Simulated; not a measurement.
# O₃ (singlet): the correlation ladder, 6-31G*

How much of the correlation energy of O₃ (singlet) does each wave-function method recover here?

Method: 6-31G*, core rule «outside noble gas», up to 3 orbitals frozen; program: unnamed code, Gaussian basis.

To be run: UHF; CCSD(T) on RHF; CCSD(T) on UHF; BCCD(T) on RHF; CISD; CCSDT(Q) on RHF; CCSDT(Q) on UHF; CCSDTQ on RHF; CASSCF and MRCISD+Q, 18 electrons in 12 orbitals; CASSCF and NEVPT2, 18 electrons in 12 orbitals.

10 further runs of the same task are left out: 1 that didn't finish, 9 set aside as unsound or not needed.

### Step 1. The system

The geometry is an MP2(full)/6-31G* stationary point (not a proven minimum).

3 atoms, charge 0, spin multiplicity 1.

Atoms are counted from 1 here; the program's logs count them from 0.

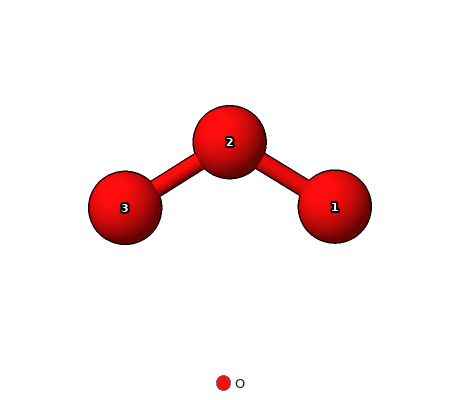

The geometry (oxygen red); atoms are numbered from 1 in the order of the file.

In the tables R marks a restricted determinant and U an unrestricted one; 'valence' is the active space of 18 electrons in 12 orbitals; energies count from the table's Hartree-Fock row.

### Step 2. UHF

Contents of in.yaml:

```yaml
crystal:
  periodic: [false, false, false]
  atoms:
    - {symbol: O, position_ang: [0.000000, 1.103810, -0.228542]}
    - {symbol: O, position_ang: [0.000000, 0.000000, 0.457084]}
    - {symbol: O, position_ang: [0.000000, -1.103810, -0.228542]}
basis:
  gaussian: {orbitals: "6-31G*"}
magnetization: {spin_polarized: true, initial_magnetization: 0}
hamiltonian: {xc: hf}
output: {orbitals: {seedname: orbitals}}
```

Run with:

```sh
$ dft run in.yaml --threads 1 --pin off --events-out ev --progress --plain --max-ram 3956MiB --backend cpu
```

The program printed:

```text
Functional definition: HF
  name "HF"
  cite "Fock, Z. Phys. 61, 126 (1930) doi:10.1007/BF01340294"
  parent pbe
  exchange = exact_x
  correlation = 0
379 factors; integrals over basis functions are off by at most 9.2e-4 eV
mean field evaluation 1: about -6097.3404 eV, gradient 3.5e1 eV
mean field evaluation 2: about -6097.3463 eV, gradient 3.5e1 eV
mean field evaluation 4: about -6101.7578 eV, gradient 2.4e0 eV
mean field evaluation 8: about -6101.8275 eV, gradient 2.0e-1 eV
mean field evaluation 16: about -6101.8711 eV, gradient 6.5e-1 eV
mean field evaluation 32: about -6104.4873 eV, gradient 1.9e-5 eV
mean field evaluation 64: about -6104.3908 eV, gradient 9.3e-1 eV
mean field evaluation 96: about -6103.8536 eV, gradient 4.4e0 eV
mean field evaluation 128: about -6101.8285 eV, gradient 1.4e-3 eV
mean field -6104.48728615 eV, -224.3357699958 hartree, gradient 1.7e-5 eV, S^2 0.953262; 7 other end points of the search recorded, 0 dependent functions left out
reference -6104.48728615 eV, -224.3357699958 hartree; 12, 12 occupied and 33, 33 virtual orbitals, 379 factors
Total energy: -6104.48728615 eV, -224.3357699958 hartree
```

Wall time 0.7 s (1 thread of AMD EPYC 7R13, shared host).

From the report: ⟨S²⟩ of the determinant 0.953 (pure singlet: 0.00). The determinant is far from a pure spin state, so its energy mixes those of several spin states (harmless only where they are near-degenerate, as at dissociation).

The unrestricted solution breaks the spin symmetry, so the restricted determinant is unstable here.

### Step 3. CCSD(T) on RHF

Changes to in.yaml since step 2:

```diff
@@ -8,4 +8,3 @@
   gaussian: {orbitals: "6-31G*"}
-magnetization: {spin_polarized: true, initial_magnetization: 0}
-hamiltonian: {xc: hf}
-output: {orbitals: {seedname: orbitals}}
+magnetization: {spin_polarized: false}
+correlation: {method: ccsd_t, electrons: outside_noble_gas}
```

The command is unchanged.

The program printed, shortened:

```text
Functional definition: HF
  name "HF"
  cite "Fock, Z. Phys. 61, 126 (1930) doi:10.1007/BF01340294"
  parent pbe
[...]
379 factors; integrals over basis functions are off by at most 9.2e-4 eV
[...]
mean field -6101.82847324 eV, -224.2380604237 hartree, gradient 2.1e-6 eV, S^2 0.000000; 0 other end points of the search recorded, 0 dependent functions left out; unrestricted orbitals would lower it
unrestricted determinant -6104.48728615 eV, -224.3357699958 hartree, S^2 0.9533
3 core orbitals not correlated: weight in the atoms' cores, before any rotation towards them, 1.000 or more for the frozen orbitals, at most 0.000 for the correlated occupied ones
reference -6101.82847324 eV, -224.2380604237 hartree; 9, 9 occupied and 33, 33 virtual orbitals, 379 factors
second order -17.18327886 eV of doubles, -0.00000000 eV of singles
cycle   1  -15.40664595 eV  change     1.1e0 eV  update   1.4e-1
[...]
cycle  12  -16.43969900 eV  change    1.7e-5 eV  update   3.7e-6
perturbative correction -0.95923480 eV, -0.0352512289 hartree
WARN: the results are in doubt because among natural orbitals full CI differs from the method by -0.134 eV
Total energy: -6119.22740705 eV, -224.8774594477 hartree
In doubt: among natural orbitals full CI differs from the method by -0.134 eV
```

Run time: 0.7 s. Hardware: 1 thread of AMD EPYC 7R13, shared host.

From the report: correlation -17.3989 eV; T1 0.031; largest double amplitude 0.22. Mind the lines of doubt at the end of the log.

### Step 4. CCSD(T) on UHF

Changes to in.yaml since step 3:

```diff
@@ -8,3 +8,3 @@
   gaussian: {orbitals: "6-31G*"}
-magnetization: {spin_polarized: false}
+magnetization: {spin_polarized: true, initial_magnetization: 0}
 correlation: {method: ccsd_t, electrons: outside_noble_gas}
```

The command is unchanged.

The program printed, shortened:

```text
Functional definition: HF
  name "HF"
  cite "Fock, Z. Phys. 61, 126 (1930) doi:10.1007/BF01340294"
  parent pbe
[...]
379 factors; integrals over basis functions are off by at most 9.2e-4 eV
[...]
mean field -6104.48728615 eV, -224.3357699958 hartree, gradient 2.6e-6 eV, S^2 0.953262; 21 other end points of the search recorded, 0 dependent functions left out
determinant -6104.48728615 eV, -224.3357699958 hartree, with singles and doubles -6118.32177443 eV, -224.8441780627 hartree
determinant -6103.59456221 eV, -224.3029629962 hartree, with singles and doubles -6117.05504481 eV, -224.7976266081 hartree
determinant -6102.35997522 eV, -224.2575927614 hartree, with singles and doubles -6115.11398007 eV, -224.7262937945 hartree
determinant -6101.63187273 eV, -224.2308354883 hartree, with singles and doubles -6116.58332294 eV, -224.7802911488 hartree
determinant -6101.29910150 eV, -224.2186063710 hartree, with singles and doubles -6116.52884128 eV, -224.7782889850 hartree
determinant -6099.46965862 eV, -224.1513755853 hartree, with singles and doubles -6115.57677753 eV, -224.7433012874 hartree
determinant -6101.82847324 eV, -224.2380604237 hartree, with singles and doubles -6118.27001903 eV, -224.8422760869 hartree
3 core orbitals not correlated: weight in the atoms' cores, before any rotation towards them, 1.000 or more for the frozen orbitals, at most 0.000 for the correlated occupied ones
reference -6104.48728615 eV, -224.3357699958 hartree; 9, 9 occupied and 33, 33 virtual orbitals, 379 factors
second order -12.87639156 eV of doubles, -0.00000000 eV of singles
cycle   1  -13.83978848 eV  change   -5.3e-3 eV  update   1.2e-2
[...]
cycle   9  -13.93558071 eV  change   -1.7e-6 eV  update   1.9e-5
perturbative correction -0.57304379 eV, -0.0210589707 hartree
WARN: the results are in doubt because among natural orbitals full CI differs from the method by -0.131 eV
Total energy: -6118.99591065 eV, -224.8689521119 hartree
In doubt: among natural orbitals full CI differs from the method by -0.131 eV
```

Run time: 7.5 s. Hardware: 1 thread of AMD EPYC 7R13, shared host.

From the report: ⟨S²⟩ of the determinant 0.953 (pure singlet: 0.00); correlation -14.5086 eV; T1 0.063; largest double amplitude 0.10. The determinant is far from a pure spin state, so its energy mixes those of several spin states (harmless only where they are near-degenerate, as at dissociation). The program marks this result as in doubt; its last lines say why.

### Step 5. BCCD(T) on RHF

Changes to in.yaml since step 4:

```diff
@@ -8,3 +8,3 @@
   gaussian: {orbitals: "6-31G*"}
-magnetization: {spin_polarized: true, initial_magnetization: 0}
-correlation: {method: ccsd_t, electrons: outside_noble_gas}
+magnetization: {spin_polarized: false}
+correlation: {method: bccd_t, electrons: outside_noble_gas}
```

Same command.

The program printed, shortened:

```text
Functional definition: HF
  name "HF"
  cite "Fock, Z. Phys. 61, 126 (1930) doi:10.1007/BF01340294"
  parent pbe
[...]
379 factors; integrals over basis functions are off by at most 9.2e-4 eV
[...]
mean field -6101.82847324 eV, -224.2380604237 hartree, gradient 2.1e-6 eV, S^2 0.000000; 0 other end points of the search recorded, 0 dependent functions left out; unrestricted orbitals would lower it
unrestricted determinant -6104.48728615 eV, -224.3357699958 hartree, S^2 0.9533
3 core orbitals not correlated: weight in the atoms' cores, before any rotation towards them, 1.000 or more for the frozen orbitals, at most 0.000 for the correlated occupied ones
reference -6101.82847324 eV, -224.2380604237 hartree; 9, 9 occupied and 33, 33 virtual orbitals, 379 factors
second order -17.18327886 eV of doubles, -0.00000000 eV of singles
cycle   1  -15.45968056 eV  change     1.0e0 eV  update   1.4e-1
[...]
cycle  14  -16.36188741 eV  change   -1.1e-6 eV  update   1.3e-6
perturbative correction -1.04478090 eV, -0.0383949900 hartree
WARN: the results are in doubt because among natural orbitals full CI differs from the method by -0.143 eV
Total energy: -6119.23514155 eV, -224.8777436856 hartree
In doubt: among natural orbitals full CI differs from the method by -0.143 eV
```

Run time: 0.94 s. Hardware: 1 thread of AMD EPYC 7R13, shared host.

From the report: correlation -17.4067 eV; largest double amplitude 0.22. Mind the lines of doubt at the end of the log.

### Step 6. CISD

Changes to in.yaml since step 5:

```diff
@@ -8,3 +8,2 @@
   gaussian: {orbitals: "6-31G*"}
-magnetization: {spin_polarized: false}
-correlation: {method: bccd_t, electrons: outside_noble_gas}
+correlation: {active_space: {ras: {orbitals: [9, 0, 33], electrons: 18, max_holes: 2, max_particles: 2}, fixed_orbitals: true}}
```

The command is unchanged.

The program printed:

```text
Functional definition: HF
  name "HF"
  cite "Fock, Z. Phys. 61, 126 (1930) doi:10.1007/BF01340294"
  parent pbe
  exchange = exact_x
  correlation = 0
379 factors; integrals over basis functions are off by at most 9.2e-4 eV
mean field evaluation 1: about -6097.3404 eV, gradient 5.0e1 eV
mean field evaluation 2: about -6097.3463 eV, gradient 5.0e1 eV
mean field evaluation 4: about -6101.7578 eV, gradient 3.4e0 eV
mean field evaluation 8: about -6101.8275 eV, gradient 2.8e-1 eV
mean field -6101.82847324 eV, -224.2380604237 hartree, gradient 2.1e-6 eV, S^2 0.000000; 0 other end points of the search recorded, 0 dependent functions left out
reference -6101.82847324 eV, -224.2380604237 hartree; 12, 12 occupied and 33, 33 virtual orbitals, 379 factors
state -6116.19204096 eV, -224.7659118014 hartree
Total energy: -6116.19204096 eV, -224.7659118014 hartree
```

It took 2 s on 1 thread of AMD EPYC 7R13, shared host.

From the report: 33,116 determinants.

### Step 7. CCSDT(Q) on RHF

Changes to in.yaml since step 6:

```diff
@@ -8,2 +8,3 @@
   gaussian: {orbitals: "6-31G*"}
-correlation: {active_space: {ras: {orbitals: [9, 0, 33], electrons: 18, max_holes: 2, max_particles: 2}, fixed_orbitals: true}}
+magnetization: {spin_polarized: false}
+correlation: {method: ccsdt_q, electrons: outside_noble_gas}
```

Same command.

The program printed, shortened:

```text
Functional definition: HF
  name "HF"
  cite "Fock, Z. Phys. 61, 126 (1930) doi:10.1007/BF01340294"
  parent pbe
[...]
703 factors; integrals over basis functions are off by at most 1.2e-7 eV
[...]
mean field -6101.82866361 eV, -224.2380674195 hartree, gradient 2.2e-6 eV, S^2 0.000000; 0 other end points of the search recorded, 0 dependent functions left out; unrestricted orbitals would lower it
unrestricted determinant -6104.48746246 eV, -224.3357764752 hartree, S^2 0.9533
3 core orbitals not correlated: weight in the atoms' cores, before any rotation towards them, 1.000 or more for the frozen orbitals, at most 0.000 for the correlated occupied ones
reference -6101.82866361 eV, -224.2380674195 hartree; 9, 9 occupied and 33, 33 virtual orbitals, 703 factors
second order -17.18333957 eV of doubles, -0.00000000 eV of singles
cycle   1  -15.40666486 eV  change     1.1e0 eV  update   1.6e-1
[...]
cycle  22  -17.38852730 eV  change    1.3e-6 eV  update   7.1e-7
perturbative correction -0.21698705 eV, -0.0079741268 hartree
WARN: these amplitudes may be one of several solutions (largest doubles amplitude 0.32, level shift 1.57 eV)
Total energy: -6119.43417795 eV, -224.8850581383 hartree
```

Run time: 21 s. Hardware: 1 thread of AMD EPYC 7R13, shared host; peak memory 0.44 GiB.

From the report: correlation -17.6055 eV; T1 0.033; largest double amplitude 0.32. The report flags that the cluster equations may have other roots.

(Continued in part 2 of 2.)
